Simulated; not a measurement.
# Mode Grüneisen parameters of LiH

LiH in the cubic space group Fm3̄m, with a = 4.007 Å. Phonons computed with PBE in Quantum ESPRESSO and phonopy from the forces in 4 × 4 × 4 supercells with displaced atoms (a plane-wave cutoff of 612 eV and 8 × 8 × 8 k-points for the unit cell).

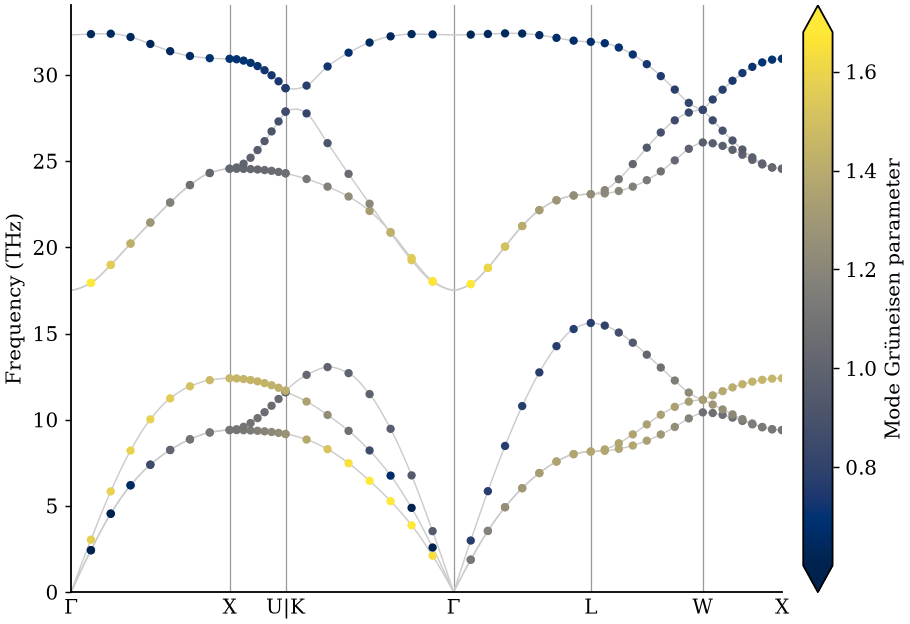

The Grüneisen parameter of a mode, −d ln ω / d ln V, tells how its frequency responds to a change of volume; here it comes from phonons at 98.0 and 102.0 % of the volume. Apart from Γ itself it runs on this path from 0.44 (between Γ and X, about 12 % of the way from Γ, 2.43 THz) to 1.78 (between Γ and K, about 38 % of the way from Γ, 5.28 THz). All the modes shown soften when the crystal expands.

Wall times in the study that this comes from, which may hold more runs than are used here (PBE, LiH, cutoff 45 Ry), on shared hosts:

| program | run | atoms | k-mesh | supercell | hardware | runs | wall time |
| --- | --- | --- | --- | --- | --- | --- | --- |
| Quantum ESPRESSO's pw.x | SCF | 2 | 8×8×8 | – | 4 MPI ranks of Arm Neoverse V2 | 1 | 0.99 s |
| Quantum ESPRESSO's pw.x | cell relaxation | 2 | 10×10×10 | – | 4 MPI ranks of Arm Neoverse V2 | 1 | 3.4 s |
| Quantum ESPRESSO's pw.x | SCF | 2 | 12×12×12 | – | 4 MPI ranks of Arm Neoverse V2 | 6 | 1.3 to 1.4 s each |
| Quantum ESPRESSO's ph.x | phonons by linear response | 2 | 12×12×12 | – | 4 MPI ranks of Arm Neoverse V2 | 6 | 7.9 to 8.5 s each |
| Quantum ESPRESSO's pw.x | SCF | 128 in the unit cell | 2×2×2 | 4×4×4 | 2 MPI ranks of Arm Neoverse V2 | 7 | 16 min each |

Each time is that of one step. Some steps read the files of earlier runs, which need not all be listed here.

[This study's Quantum ESPRESSO runs used version 7.5.]
